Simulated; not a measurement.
Ionisation ladder of polonium, from Po LXVII to Po LXXIX. Each ion is in the ground configuration listed by NIST, and IE = E(next ion) - E(this ion). Method: non-relativistic Kohn-Sham, TPSS, spin-polarised, spherical densities, point nucleus; open shells are filled with parallel spins first (spin-orbit coupling, left out, can overturn this in heavy ions); meta-GGA in the generalised Kohn-Sham scheme; relativity is left out, which matters for an element this heavy; computed with a radial shooting solver on a logarithmic mesh with Libxc functionals.

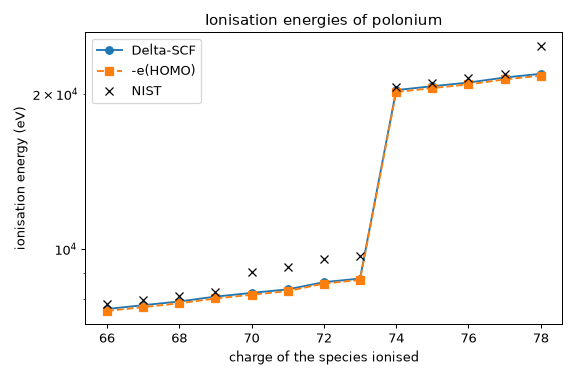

species,configuration,"IE, Delta-SCF (eV)",-e(HOMO) (eV),HOMO,"IE, NIST (eV)",kind,error (eV)
Po LXVII,[Ar],7651.4,7584.9,3p,7810,theory,-158.6
Po LXVIII,[Ne] 3s2 3p5,7783.5,7717.8,3p down,7950,theory,-166.5
Po LXIX,[Ne] 3s2 3p4,7912.9,7848.9,3p down,8100,theory,-187.1
Po LXX,[Ne] 3s2 3p3,8088.5,8020.6,3p up,8240,theory,-151.5
Po LXXI,[Ne] 3s2 3p2,8223.1,8156.1,3p up,9050,theory,-826.9
Po LXXII,[Ne] 3s2 3p1,8354.9,8289.7,3p up,9220,theory,-865.1
Po LXXIII,[Ne] 3s2,8628.9,8574.0,3s,9550,theory,-921.1
Po LXXIV,[Ne] 3s1,8768.8,8713.7,3s up,9710,theory,-941.2
Po LXXV,[Ne],20378,20200,2p,20670,theory,-291.6
Po LXXVI,[He] 2s2 2p5,20733,20556,2p down,21050,theory,-317.2
Po LXXVII,[He] 2s2 2p4,21077,20908,2p down,21470,theory,-392.7
Po LXXVIII,[He] 2s2 2p3,21556,21373,2p up,21860,theory,-303.7
Po LXXIX,[He] 2s2 2p2,21919,21739,2p up,24860,theory,-2940.9

Reference values: NIST Atomic Spectra Database (exp. = measured, semi-emp. = semi-empirical, theory = theoretical value adopted there). The ionisation energy per charge of the ion left behind rises most, in proportion, at Po LXXV ([Ne]), from 118.50 to 271.71 eV. Relativity is left out here, which matters for elements this heavy. Open shells are spherical and high-spin; term and fine-structure splittings are not resolved.

Timing: 14 timed runs behind this needed 0.04 to 0.08 s of wall time each (median 0.06 s), on one thread (processor not recorded).
